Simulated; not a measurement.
## Electronic structure of GaN in real space

```cif
data_structure
_symmetry_space_group_name_H-M 'P 1'
_symmetry_Int_Tables_number 1
_cell_length_a 3.3310
_cell_length_b 3.3310
_cell_length_c 5.1851
_cell_angle_alpha 90.000
_cell_angle_beta 90.000
_cell_angle_gamma 120.000
_cell_volume 49.82
loop_
_atom_site_label
_atom_site_type_symbol
_atom_site_fract_x
_atom_site_fract_y
_atom_site_fract_z
_atom_site_occupancy
Ga1 Ga 0.33333 0.66667 0.99919 1
Ga2 Ga 0.66667 0.33333 0.49919 1
N1 N 0.33333 0.66667 0.37581 1
N2 N 0.66667 0.33333 0.87581 1
```

Space group P6₃mc; not relaxed (largest force 0.3 eV/Å); computed pressure about −14 GPa in this cell.

The calculation used an electronic-structure code, DFT PBEsol, scalar-relativistic, plane waves, PAW.

Core electrons are frozen (PAW), and the valence fields are smoothed inside the atomic spheres.

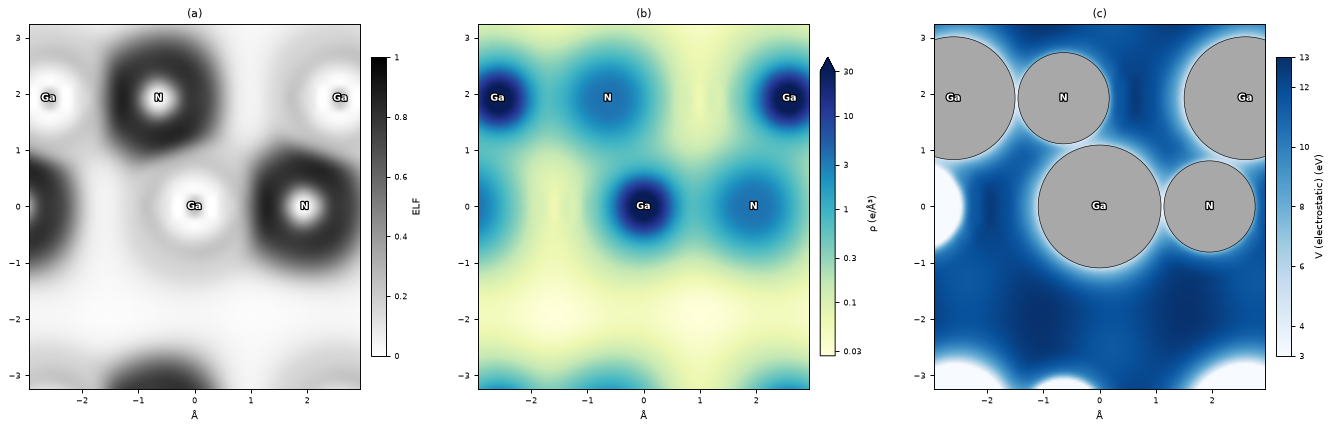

Figure 1. (a) electron localisation function; (b) valence charge density (pseudo); (c) electrostatic potential (local pseudopotential plus Hartree) felt by an electron on the (110) plane of the conventional cell. Grey discs cover the atomic cores in the potential map.

Describe what can be read from this map.

Answer.
- The plane passes through Ga and N nuclei.
- Ga–N (1.95 Å): ρ at the midpoint is about 0.76 e/Å³; the ELF peaks at about 0.85 in the valence shell of N, 0.6 Å from its nucleus, and is about 0.50 at the midpoint.
- Ga–N (2.03 Å): the density is about 0.64 e/Å³ at the midpoint; the ELF peaks at about 0.85 in the valence shell of N, 0.7 Å from its nucleus, and is about 0.45 at the midpoint.
- Between the atoms the lowest density in this plane is 0.03 e/Å³.
- Outside the cores the potential energy rises away from the atoms and is highest about 2.0 Å from the nearest atoms; its zero is arbitrary.

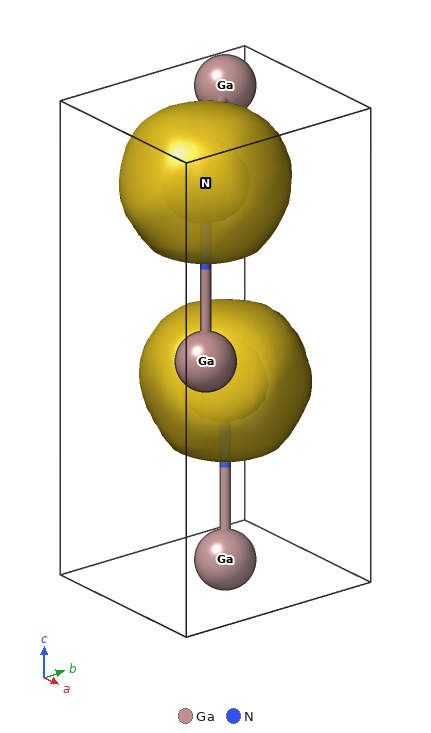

Figure 2. Isosurface of the ELF at 0.7 (yellow), seen slightly off an axis. Only the valence region is drawn (cores and ρ < 0.01 e/Å³ removed). Sticks mark near contacts.

Describe the localisation domains.

Answer. The surface consists of two regions wrapped around N (the valence shell of each), counted in one cell of 4 atoms. Any copies at cell faces, edges or corners count once.

Does the calculation make it a metal, or give it a gap?

Answer. It is gapped, with a Kohn–Sham gap of 1.3 eV on the k-point mesh, an upper bound to the gap of this method.

Run time: the PBEsol single point behind this (4 atoms in its input) needed 8 s on one thread of Intel Xeon 6975P-C (Granite Rapids). Command: `dft run input.yaml --threads 1 --pin off --max-ram 2048MiB --backend cpu --events-out ev --progress --plain --runs-dir out`. The host was shared with other jobs. The program was a development build.
